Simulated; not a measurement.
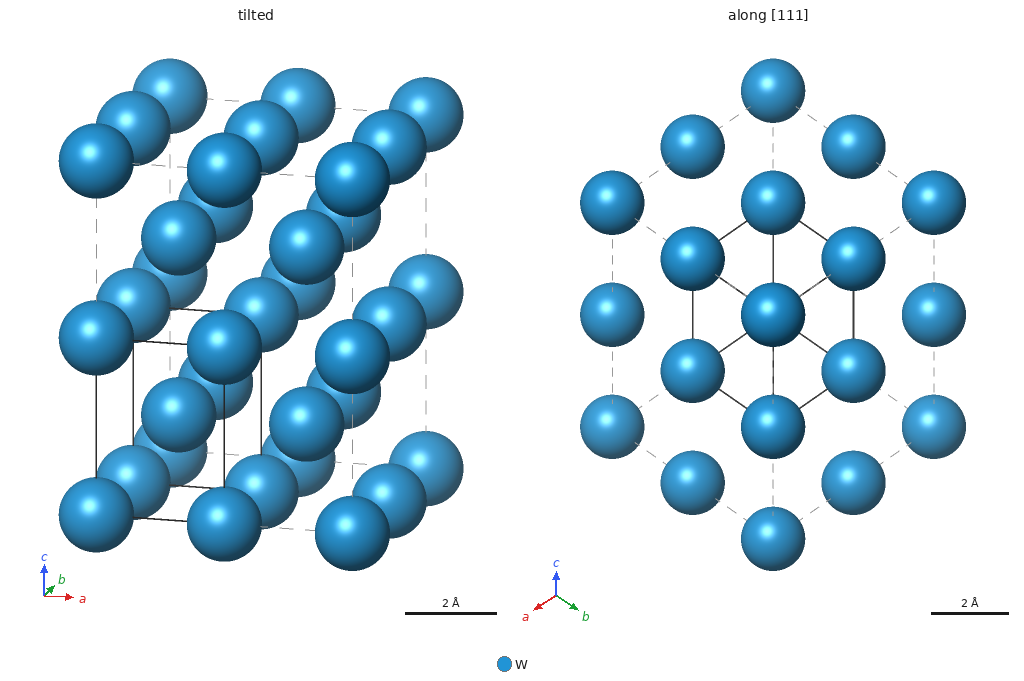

The crystal in a spheres-only representation, seen slightly off an axis and along [111]. The conventional unit cell (solid box) is repeated to 2×2×2 cells.

Give a description of the structure.

The element is tungsten. Its lattice is body-centred tetragonal, its space group I4/mmm (No. 139). The cell holds two atoms. The neighbours of W are twelve W in a cuboctahedral arrangement at about 2.9 Å.

The cell started as a structure as deposited in the Crystallography Open Database. The cell was then strained or its atoms displaced on purpose. It was run through an electronic-structure code as a DFT input.

At this level of theory the cell isn't at rest (stretched, at -18 GPa), so its distances can differ from those at equilibrium, the more so the softer the solid.

Run time: the run behind this took 2.1 s of wall time on one thread of Intel Xeon 6975P-C (Granite Rapids), with a peak memory of 0.41 GiB. The host was shared with other jobs. The program was a development build.
